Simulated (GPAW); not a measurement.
# How RbBr refracts light

RbBr (space group Fm3̄m, No. 225); a = 6.854 Å. The response was computed with PBE in GPAW, with local fields in the random-phase approximation (RPA), on a mesh of 12 × 12 × 12 k-points, with Lorentzian lines of 0.20 eV full width, widened afterwards by a Gaussian of 0.40 eV to dampen the ripples of the k-mesh. The curves follow from the dielectric function.

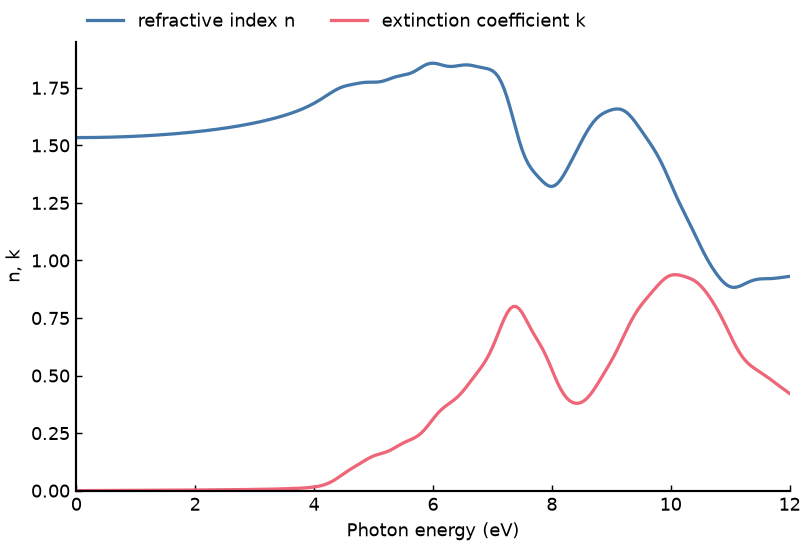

Far below the gap n is 1.53, and at 3 eV it has grown to 1.60. The smallest vertical gap on the mesh is 4.37 eV. n is largest at 6.0 eV, with 1.86. k, which sets how fast the wave dies away, is largest at 10.1 eV (0.94).

Weak waves in the curves can still stem from the k-mesh. Excitons, which would raise the index near the gap, are left out. Since PBE tends to underestimate gaps, a measured index is probably lower.

Measured cost of this study's runs, whether or not they are used above (GPAW, PBE, RbBr, 2 atoms, cutoff 450 eV), all on 1 thread of Arm Neoverse V1, shared host:

| run | k-mesh | local-field cutoff | wall time |
| --- | --- | --- | --- |
| SCF | 6×6×6 | – | 5.7 s |
| states at fixed density | 12×12×12 | – | 2.4 min |
| dielectric function | 12×12×12 | 60 eV | 20 s |

Each time is that of one step. Some steps read the files of earlier runs, which need not all be listed here.
